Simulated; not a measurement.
Consider NaLa.

```yaml
crystal:
  lattice:
    - [3.65371, 0.00000, 0.00000]
    - [-1.82685, 3.16420, 0.00000]
    - [0.00000, 0.00000, 6.56910]
  atoms:
    - { symbol: La, position: [0.33333, 0.66667, 0.50000] }
    - { symbol: Na, position: [0.00000, 0.00000, 0.00000] }
```

Space group P-6m2; a structure from a database of computed crystals, not necessarily the ambient phase.

Level of theory: Kohn-Sham DFT of a periodic cell, PBE, built-in PAW.

What will maps of the valence pseudo-density and electron localisation function show?

Na–La (3.90 Å): ρ is about 0.05 e/Å³ halfway, with its minimum of 0.04 e/Å³ about 1.5 Å from Na; the ELF is about 0.15 at the midpoint: no localised pair shows between them.

Does the calculation give a band gap?

It is metallic or semimetallic at this level of theory: no gap opens.

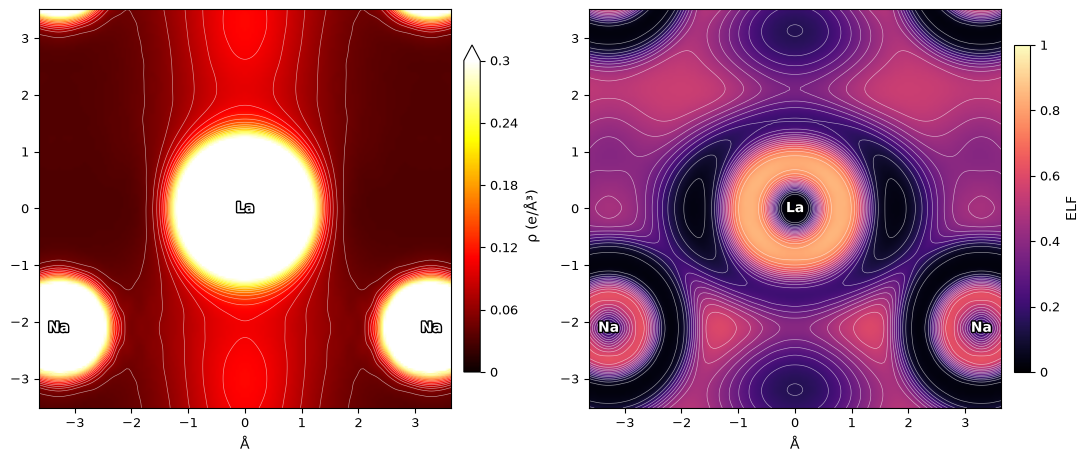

Computed valence pseudo-density and electron localisation function on the (110) plane of the conventional cell, in this order. 

Time and hardware: the PBE single point behind this (2 atoms in its input) took 2.8 s of wall time on 2 threads of Arm Neoverse V1, with a peak memory of 0.37 GiB. The host was shared, so the time is rough. The program was a development build.
